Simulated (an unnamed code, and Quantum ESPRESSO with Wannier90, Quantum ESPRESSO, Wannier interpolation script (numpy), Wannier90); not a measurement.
## Do two codes agree on the Hall response of FeCo?

Aim: run one cell of FeCo through two programs and see how far the Hall conductivities agree.

Main program and level: unnamed code, and Quantum ESPRESSO with Wannier90; PBE, plane waves, spinors with spin–orbit coupling; Wannier interpolation.

**1. Starting point**

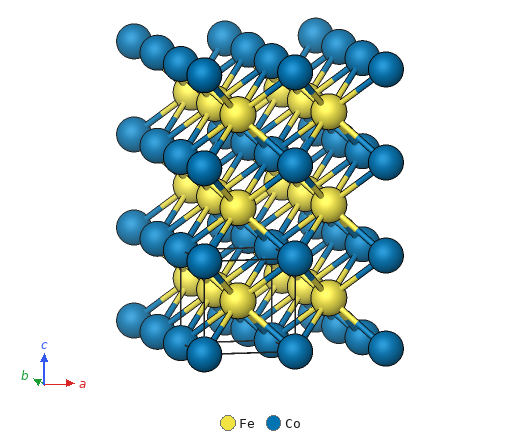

The cell as given, slightly off an axis (iron yellow, cobalt blue). 2×3×3 cells are drawn. Some periodic images of atoms are drawn too.

The cell is taken from the Crystallography Open Database. 

**2. The state with spin–orbit coupling, the unnamed code**

Without spin–orbit coupling the anomalous Hall conductivity of a collinear magnet vanishes, so the run uses two-component states. It also sets the energy scale for the windows of the Wannier step. With the coupling on, the direction of the moments lowers the symmetry and decides which components may be finite. A path through the zone is solved too, as a test for the model.

Starting order: parallel moments, majority spin along (0.71, 0.71, 0.00).

Contents of input.yaml:

```yaml
crystal:
  lattice:
    - [2.857, 0.0, 0.0]
    - [0.0, 2.857, 0.0]
    - [0.0, 0.0, 2.857]
  atoms:
    - { symbol: Fe, position: [0.5, 0.5, 0.5], spin: 2.8, spin_axis: [0.70710678, 0.70710678, 0.0] }
    - { symbol: Co, position: [0.0, 0.0, 0.0], spin: 1.8, spin_axis: [0.70710678, 0.70710678, 0.0] }
kpoints:
  mp_grid: { grid: [7, 7, 7] }
  band_path:
    path:
      - [0.0, 0.0, 0.0]
      - [0.0, 0.5, 0.0]
      - [0.5, 0.5, 0.0]
      - [0.0, 0.0, 0.0]
      - [0.5, 0.5, 0.5]
      - [0.0, 0.5, 0.0]
    npoints: 15
scf:
  occupations: { method: fermi_dirac, width: 0.05 }
  n_extra_bands: 21
  max_iter: 120
hamiltonian:
  xc: pbe
  pseudopotentials: { kind: nc_fr }
magnetization:
  noncollinear: true
  spin_orbit: true
basis:
  ecutwfc: 1040.0
output:
  write_bands: true
  eigenvalues: true
checkpoint:
  write: ck
```

The run is started by

```
dft run input.yaml --threads 4 --pin off --max-ram 8192MiB --backend cpu --events-out ev --progress --plain --runs-dir out
```

Numbers of over 12 decimals in the logs are rounded to 6 here.

The program printed:

```text
Warning: basis.ecutwfc = 1040 eV is below the records' recommended 1306.14654 eV, and the density's cutoff is lower with it unless basis.ecutrho_ratio is high enough to keep the records' density cutoff: compare with a run at a higher cutoff
scf.n_extra_bands = 21 over 33 filled bands (N_el = 33.0): the run solves 54 bands
Engine: dft, aarch64-unknown-linux-gnu
Pseudopotentials: kind: nc_fr
[...]
k-point 0: bands = [... 29 lower, 17.2853, 17.3092, 17.3537, 17.3900, 19.2343, 19.2347, 19.9301, 19.9681, ... 17 higher]
  k-point 1: bands = [... 29 lower, 17.2249, 17.2300, 17.2592, 17.3768, 19.0204, 19.3129, 19.5663, 19.5709, ... 17 higher]
  k-point 2: bands = [... 29 lower, 16.9324, 17.2137, 17.2215, 17.6518, 18.4145, 18.8069, 18.8089, 19.4830, ... 17 higher]
  k-point 63: bands = [... 29 lower, 16.3933, 16.4393, 16.4405, 19.0254, 19.0254, 19.9052, 19.9055, 22.7021, ... 17 higher]
[key lines of the parts left out:]
SCF converged after 16 iterations
Magnetization: |M| = 4.5521 μB,  M = (+3.2188, +3.2188, +0.0000) μB
Free energy (F): -7574.040079 eV
Fermi energy:    18.413926 eV
```

Run time: 72 s. Hardware: 4 threads of Arm Neoverse N1, shared host; peak memory 0.72 GiB; 4.7 min of CPU time.

This step gave:

```
Fermi energy  : 18.41 eV
magnetization : 4.552 μB
```

The run ends ferromagnetic, in the typed pattern.

The cutoff lies under the one recommended for these potentials, to save time; total energies need not be converged at it.

**3. The Wannier set**

The dense sums are done on a tight-binding model made from this coarse mesh. The frozen window covers the Fermi energy, where the model has to be best; the outer window reaches high to give the trial orbitals states to project on.

Trial orbitals: Fe 4s, Fe 4p, Fe 3d, Co 4s, Co 4p and Co 3d (36 spinor functions). The windows are counted from the Fermi energy of the run before: outer to 48.0 eV above it, frozen to 3.0 eV.

input.yaml, the sections that differ from step 2:

```yaml
kpoints:
  mp_grid: { grid: [7, 7, 7] }
checkpoint:
  read: ck
  post_process_only: true
output:
  wannier:
    kmesh: [5, 5, 5]
    projections:
      - { species: Fe, l: s, shell: 4 }
      - { species: Fe, l: p, shell: 4 }
      - { species: Fe, l: d, shell: 3 }
      - { species: Co, l: s, shell: 4 }
      - { species: Co, l: p, shell: 4 }
      - { species: Co, l: d, shell: 3 }
    seedname: w
    disentanglement:
      window: [9.17, 66.41]
      frozen_window: [9.17, 21.41]
      conv_tol: 1.0e-07
      mix: 1.0
    minimise: true
    conv_tol: 1.0e-05
    max_iter: 1500
    write_tb: true
    ahc: { kmesh: [15, 15, 15], sigma_tolerance_s_per_cm: 25.0 }
# crystal, scf, hamiltonian, magnetization, basis: as in step 2
```

The program printed:

```text
[...]
Fe: the file doesn't list 4p, so it is added from the neutral free atom
Co: the file doesn't list 4p, so it is added from the neutral free atom
[...]
Crystal: 2 atoms, lattice volume = 23.320 Å³
Basis set: ecut = 1040 eV, 1791 PW (Γ)
Bands: 54, of which v1, the nominal top of the filled ones, is band 33 counted from 1 (32 counted from 0)
Symmetry: 4 space group operations + 4 with time reversal
[...]
k-point 2: bands = [... 29 lower, 16.9324, 17.2137, 17.2215, 17.6518, 18.4145, 18.8069, 18.8089, 19.4830, ... 17 higher]
  k-point 63: bands = [... 29 lower, 16.3933, 16.4393, 16.4405, 19.0254, 19.0254, 19.9052, 19.9055, 22.7021, ... 17 higher]
Wannier search: line search 1 of at most 1500: gauge-dependent spread (as the search counts it) 12.6187387 Å², largest recent change 5.2e0 Å² and fall left 2.8e-2 Å² against conv_tol 1.0e-5 Å², 0 stops escaped
[key lines of the parts left out:]
Magnetization: |M| = 4.5521 μB,  M = (+3.2188, +3.2188, -0.0000) μB
Free energy (F): -7574.040079 eV
Fermi energy:    18.413926 eV
```

Elapsed: 3.1 min, on 4 threads; peak memory 1.4 GiB; 12 min of CPU time.

Numbers from this step:

| Property | Result |
| --- | --- |
| gauge-invariant spread | 20.05 Å² |
| total spread | 24.80 Å² |
| line searches of the spread | 29 |
| subspace iterations | 45 |
| mean miss of frozen states between mesh points | 0.004687 eV |

The run warns that some states missed the solver's threshold; the test on the path below shows whether that reached the model.

**4. Sums over the zone**

Now the model is summed over the zone. Several meshes show the convergence; the finer ones use the symmetry of the state to skip equivalent points.

A script picks the subspace from the projections, lowers the spread by a short descent, and takes spin and orbital operators from the orthonormalised projections. Pairs of states closer than 0.02 eV are damped in the spin and orbital sums (the key broadening serves the optics alone). Meshes are rounded to multiples of the Wannier mesh, and the results are averaged over the point group, which imposes its zeros and equalities. The tops of the windows are set anew from the energies on the Wannier mesh. The key l_leaves_out drops the listed p shells from the orbital operator. Vectors are given as (σ_yz, σ_zx, σ_xy). The axis is that of the majority spin, which the programs print as a positive magnetization (up less down electrons); the magnetic moment of electrons points against their spin, so papers that count along it give the other sign.

Contents of berry.in:

```
seed = w
model = projections
fermi_energy = 18.41393
temperature = 300
threads = 4
electrons = 17
moments = 1.942 1.942 -0.000  1.263 1.263 -0.000
meshes = 25 25 25  50 50 50  75 75 75
reduce_mesh = true
outer_window = 9.17 66.16
frozen_window = 9.17 21.41
subspace_iterations = 15
spread_steps = 150
start = atomic
l_leaves_out = 2 5  # p shells of the metals
broadening = 0.05
plane = -0.5 -0.5 -0.0  1 0 0  0 1 0
plane_points = 61
node_window = 0.2
node_mesh = 14
tight_binding_limit = true
bands_file = bands.tsv
path = 0 0 0  0 0.5 0  0.5 0.5 0  0 0 0  0.5 0.5 0.5  0 0.5 0
check_window = 1.5
```

The run is started by

```
python berry.py berry.in
```

The program printed:

```text
Wannier interpolation of Berry-phase quantities

 bands 88, functions 36, k-points 125 (5 5 5), neighbours 6
 states in the outer window: 64 to 71; frozen: 20 to 24
 subspace: Omega_I = 20.1129 A^2 after 15 iterations; least singular value of the projections 7.36e-02; spread descent 46 steps; share on the trial orbitals 0.9892
 total spread 32.7274 A^2
   n      centre (A)                     spread (A^2)
   1    1.4285    1.4285    1.4285     1.3182
   2    1.4285    1.4285    1.4285     1.3182
   3    1.4285    1.4285    1.4285     1.5198
   4    1.4285    1.4285    1.4285     1.5198
   5    1.4285    1.4285    1.4285     1.5199
   6    1.4285    1.4285    1.4285     1.5199
[...]
sums are averaged over 8 operations of the point group (4 with time reversal)
 Fermi level of the model for 17 electrons at 300 K: 18.4192 eV (+5 meV from the typed one)

 bands on the path within 1.5 eV of the Fermi level: miss against the run's own, r.m.s. 5.4 meV, largest 38 meV (1188 levels)
 model ready after 46 s

 anomalous Hall conductivity at the Fermi level (S/cm)
   mesh            T = 0: yz          zx          xy    |  T: yz          zx          xy       seconds   points summed
   25   25   25       -189.6      -189.6         0.0  |      -178.1      -178.1         0.0      25.7     15625
   50   50   50       -172.8      -172.8         0.0  |      -226.3      -226.3         0.0      39.1     23250
   75   75   75       -184.8      -184.8         0.0  |      -166.2      -166.2         0.0     107.1     64000
 mesh 25 25 25: spin Hall z:xy x:yz y:zx     578.1     424.8     337.2; orbital    2002.4    2003.2    2033.3; Nernst   0.184   0.184   0.000
 mesh 50 50 50: spin Hall z:xy x:yz y:zx     524.8     316.0     304.3; orbital    2001.9    2017.9    2037.1; Nernst  -0.001  -0.001   0.000
 mesh 75 75 75: spin Hall z:xy x:yz y:zx     524.5     297.3     276.5; orbital    1989.4    2003.9    2022.0; Nernst  -0.074  -0.074   0.000
 without the off-diagonal position elements, mesh 50 50 50, at T:      -223.6      -223.6         0.0
 largest part removed by the averaging on the shifted mesh 25 25 25 (noise of model and mesh): ahc 8, shc 52, ohc 11

 at the Fermi level, T = 300 K: states below 16.999, density of states 1.272 /eV a cell
 anomalous Nernst conductivity yz zx xy (A/(m K)):    -0.074    -0.074     0.000
 plasma energies xx yy zz (eV):    6.404    6.404    6.442
 spin moment of the model (muB):    3.270    3.270    0.000
 orbital moment about the atoms (muB):   0.0981   0.0981   0.0000
 spin Hall conductivity ((hbar/e) S/cm); rows current, columns field
   x         0.0        0.0      300.0
             0.0        0.0      297.3
          -288.1     -276.5        0.0
   y         0.0        0.0     -297.3
             0.0        0.0     -300.0
           276.5      288.1        0.0
   z        37.1      524.5        0.0
          -524.5      -37.1        0.0
             0.0        0.0        0.0
 orbital (atom-centred) Hall conductivity ((hbar/e) S/cm); rows current, columns field
   x         0.0        0.0       16.1
             0.0        0.0     2003.9
             3.9    -2022.0        0.0
   y         0.0        0.0    -2003.9
             0.0        0.0      -16.1
          2022.0       -3.9        0.0
   z         1.2     1989.4        0.0
         -1989.4       -1.2        0.0
             0.0        0.0        0.0
[...]
curvature map on 61 x 61 points: largest |Omega| x y z (A^2)       65.4       65.4        0.0

 touching points of neighbouring bands within 0.2 eV: 11 found (10 s; the search isn't exhaustive)
    k (fractional)              lower band  E-EF (eV)  Chern number
  -0.0008   0.0008   0.3938       19      -0.086 line or unresolved
  -0.0036   0.0036  -0.3861       19      -0.059 line or unresolved
  -0.0713   0.0713  -0.2695       18       0.191 line or unresolved
   0.0713  -0.0713  -0.2695       18       0.191 line or unresolved
  -0.1038  -0.3091   0.0000       19       0.197 line or unresolved
  -0.3091  -0.1038   0.0000       19       0.197 line or unresolved
   0.4435   0.0112   0.0000       20      -0.184       +1
   0.0112   0.4435   0.0000       20      -0.184       +1
   0.0060  -0.0060   0.3801       19      -0.038 line or unresolved
   0.1038   0.3091   0.0000       19       0.197 line or unresolved
   0.3091   0.1038   0.0000       19       0.197 line or unresolved

 done after 266 s
```

Run time: 4.5 min. Hardware: 4 threads; peak memory 0.58 GiB.

The model follows the run's bands within 1.5 eV of the Fermi energy to 5.4 meV r.m.s. and 38 meV at worst, inside the 50 and 400 meV that were set as limits.

On the meshes from coarse to fine the Hall conductivity along the spin axis at 300 K reads -252, -320 and -235 S/cm. The last step changes it by about 36 %, so the sum is not converged.

T = 300 K, mesh [75, 75, 75]. The anomalous Hall conductivity, yz = zx by shift of the Fermi energy, zero at the neutral filling:

```csv
shift of the Fermi energy (eV),"anomalous Hall conductivity, yz = zx (S/cm)"
-1.50,534
-1.25,-289
-1.00,-418
-0.75,-166
-0.50,-77.4
-0.25,-126
0.00,-166
0.25,29.4
0.50,-575
0.75,164
1.00,113
1.25,-12.9
1.50,-145
```

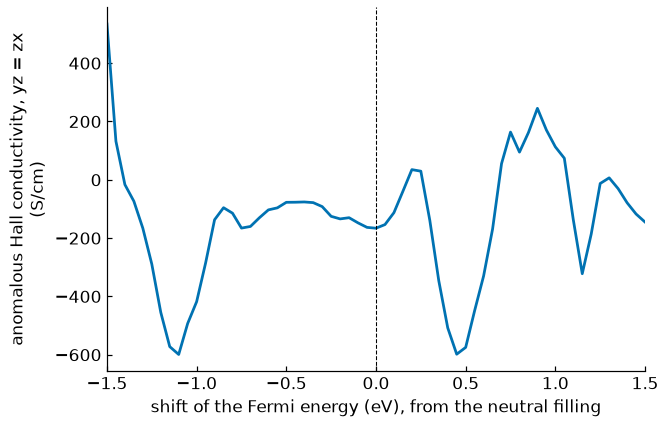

Anomalous Hall conductivity, yz = zx, plotted against shift of the Fermi energy.

**5. Self-consistent run, Quantum ESPRESSO**

The second program starts from the same cell and the same pattern of moments (typed as fractions of the valence charge, somewhat larger).

Starting order: parallel moments, majority spin along (0.71, 0.71, 0.00).

Contents of scf.in:

```
&control
  calculation = 'scf', prefix = 'w', outdir = './tmp', pseudo_dir = './pseudo'
/
&system
  ibrav = 0, nat = 2, ntyp = 2
  ecutwfc = 82
  occupations = 'smearing', smearing = 'fd', degauss = 0.003675
  nbnd = 55
  noncolin = .true., lspinorb = .true.
  starting_magnetization(1) = 0.263, angle1(1) = 90.0000, angle2(1) = 45.0000
  starting_magnetization(2) = 0.159, angle1(2) = 90.0000, angle2(2) = 45.0000
/
&electrons
  conv_thr = 1e-09, mixing_beta = 0.4, mixing_mode = 'plain', electron_maxstep = 100
/
CELL_PARAMETERS angstrom
 2.85700000 0.00000000 0.00000000
 0.00000000 2.85700000 0.00000000
 0.00000000 0.00000000 2.85700000
ATOMIC_SPECIES
 Fe 1.0 Fe.upf
 Co 1.0 Co.upf
ATOMIC_POSITIONS crystal
 Fe 0.50000000 0.50000000 0.50000000
 Co 0.00000000 0.00000000 0.00000000
K_POINTS automatic
 7 7 7 0 0 0
```

The run is started by

```
OMP_NUM_THREADS=1 mpirun -n 4 pw.x -nk 4 -in scf.in > scf.out
```

The program printed:

```text
[excerpt: banner, timings and solver notes left out]
Program PWSCF v.7.5 starts
     bravais-lattice index     =            0
     lattice parameter (alat)  =       5.3989  a.u.
     unit-cell volume          =     157.3719 (a.u.)^3
     number of atoms/cell      =            2
     number of atomic types    =            2
     number of electrons       =        33.00
     number of Kohn-Sham states=           55
[...]
Called by *egterg:
     Called by h_psi:
     General routines
     Parallel routines
=------------------------------------------------------------------------------=
   JOB DONE.
=------------------------------------------------------------------------------=
=------------------------------------------------------------------------------=
   JOB DONE.
=------------------------------------------------------------------------------=
[key lines of the parts left out:]
total magnetization       =     3.22     3.22     0.00 Bohr mag/cell
!    total energy              =    -556.69030472 Ry
the Fermi energy is    18.4145 ev
convergence has been achieved in  12 iterations
```

Numbers from this step:

| Item | Value |
| --- | --- |
| Fermi energy | 18.41 eV |
| magnetization | 3.22, 3.22, 0 μB |
| absolute magnetization | 4.89 μB |

The run ends ferromagnetic, in the typed pattern.

**6. Non-self-consistent run**

This interface needs every point of a uniform mesh, without symmetry, and many empty states for the outer window.

Contents of nscf.in:

```
&control
  calculation = 'nscf', prefix = 'w', outdir = './tmp', pseudo_dir = './pseudo', verbosity = 'low'
/
&system
  ibrav = 0, nat = 2, ntyp = 2
  ecutwfc = 82
  occupations = 'smearing', smearing = 'fd', degauss = 0.003675
  nbnd = 90
  noncolin = .true., lspinorb = .true.
  starting_magnetization(1) = 0.263, angle1(1) = 90.0000, angle2(1) = 45.0000
  starting_magnetization(2) = 0.159, angle1(2) = 90.0000, angle2(2) = 45.0000
  nosym = .true., noinv = .true.
/
&electrons
  conv_thr = 1e-09, mixing_beta = 0.4, mixing_mode = 'plain', electron_maxstep = 100, diago_full_acc = .true.
/
CELL_PARAMETERS angstrom
 2.85700000 0.00000000 0.00000000
 0.00000000 2.85700000 0.00000000
 0.00000000 0.00000000 2.85700000
ATOMIC_SPECIES
 Fe 1.0 Fe.upf
 Co 1.0 Co.upf
ATOMIC_POSITIONS crystal
 Fe 0.50000000 0.50000000 0.50000000
 Co 0.00000000 0.00000000 0.00000000
K_POINTS crystal
125
 0.0000000000 0.0000000000 0.0000000000 0.00800000
 0.0000000000 0.0000000000 0.2000000000 0.00800000
 0.0000000000 0.0000000000 0.4000000000 0.00800000
 ... (the rest of the uniform mesh)
```

The run is started by

```
OMP_NUM_THREADS=1 mpirun -n 4 pw.x -nk 4 -in nscf.in > nscf.out
```

The program printed:

```text
[excerpt: banner, timings and solver notes left out]
[banner, memory and clock lines left out]
     bravais-lattice index     =            0
     lattice parameter (alat)  =       5.3989  a.u.
     unit-cell volume          =     157.3719 (a.u.)^3
     number of atoms/cell      =            2
     number of atomic types    =            2
     number of electrons       =        33.00
     number of Kohn-Sham states=           90
     kinetic-energy cutoff     =      82.0000  Ry
     charge density cutoff     =     328.0000  Ry
[...]
new r_m :   0.3572 (alat units)  1.9287 (a.u.) for type    2
     The potential is recalculated from file :
     ./tmp/w.save/charge-density
     Starting wfcs are   40 randomized atomic wfcs +   50 random wfcs
     Band Structure Calculation
     End of band structure calculation
     Number of k-points >= 100: set verbosity='high' to print the bands.
     the Fermi energy is    18.4035 ev
     (compare with:    18.4145 eV, computed in scf)
     XML data file, pseudopotentials, collected wavefunctions
```

**7. The interface to Wannier90**

Overlaps between neighbouring points give spreads and the position operator; the spin matrices serve the spin current.

Contents of pw2wan.in:

```
&inputpp
  outdir = './tmp', prefix = 'w', seedname = 'w'
  write_mmn = .true., write_amn = .true., write_spn = .true., spn_formatted = .true.
/
```

The run is started by

```
OMP_NUM_THREADS=1 mpirun -n 4 pw2wannier90.x -in pw2wan.in > pw2wannier90.out
```

The program printed:

```text
[excerpt: banner, timings and solver notes left out]
[banner, memory and clock lines left out]
     Reading nscf_save data
     ./tmp/w.save/
     IMPORTANT: XC functional enforced from input :
     Exchange-correlation= PBE
                           (   1   4   3   4   0   0   0)
     Any further DFT definition will be discarded
     Please, verify this is what you really want
     Reading collected, re-writing distributed wavefunctions
      Spin CASE ( non-collinear )
  Wannier mode is: standalone
  -----------------
  *** Reading nnkp
  -----------------
[...]
0.500000    0.500000    0.500000  1  1  1    1.000000
[... cut ...]
  *** Compute  A projections
  Number of local k points =      125
  AMN calculated
  ---------------
  *** Compute  M
  ---------------
  Number of local k points =      125
  MMN calculated
  ------------------
  *** Compute  Spin
  ------------------
  Number of local k points =      125
  SPIN calculated
  *** Orbital terms are not computed
  *** SHC terms are not computed
  ----------------
  *** Write bands
  ----------------
  *** Plot info is not printed
  *** Parity info is not printed
  ------------
  *** Stop pp
  ------------
     Internal routines:
     Internal routines:
```

[end of part 1 of 2]

[Logs and program files are shortened in this print: banners, set-up blocks, solver, clock and traceback lines can be left out without a mark of their own.]

[Logs are printed without paths, hosts, clocks, repeated set-up lines and the standing remarks that a program may print on its own settings, such as how far it seeks lower states.]

[Hosts, paths, dates, database ids (printed as entryN), source tags and the programs' standing remarks are cut or masked in the printed files.]

[Where a cell is said to come from a database of computed structures, the database is the Materials Project.]

[Lattice constants of own cells that a recipe calls measured were typed without a cited source.]
